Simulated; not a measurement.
# Zone-centre vibrations of K₂Se

K₂Se, cubic, space group Fm3̄m (No. 225), a = 7.451 Å. The modes were computed with LDA by linear response. Each line is drawn with a width of 4 cm⁻¹, chosen for the plot; the lines are those of transverse modes, and the longitudinal ones of polar modes lie higher.

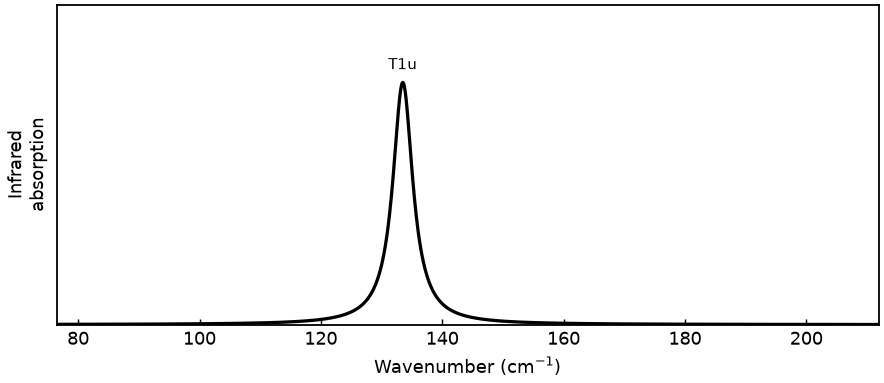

## Questions

1. At which wavenumber is the strongest infrared line?
2. How many lines does the infrared spectrum show, counting those above 3 % of the strongest?

## Answers

1. 133.5 cm⁻¹.
2. One, although there are 6 optical modes at the zone centre.

```
frequency (cm⁻¹)  modes  symmetry  infrared (strongest = 100)
           127.4      3       T2g                           0
           133.5      3       T1u                         100
```

Cost of the run (DFPT phonons, LDA, K2Se, 3 atoms, k-mesh 6×6×6, cutoff 1061.2 eV): 86 s of wall time on 4 threads of Arm Neoverse V1, shared host.
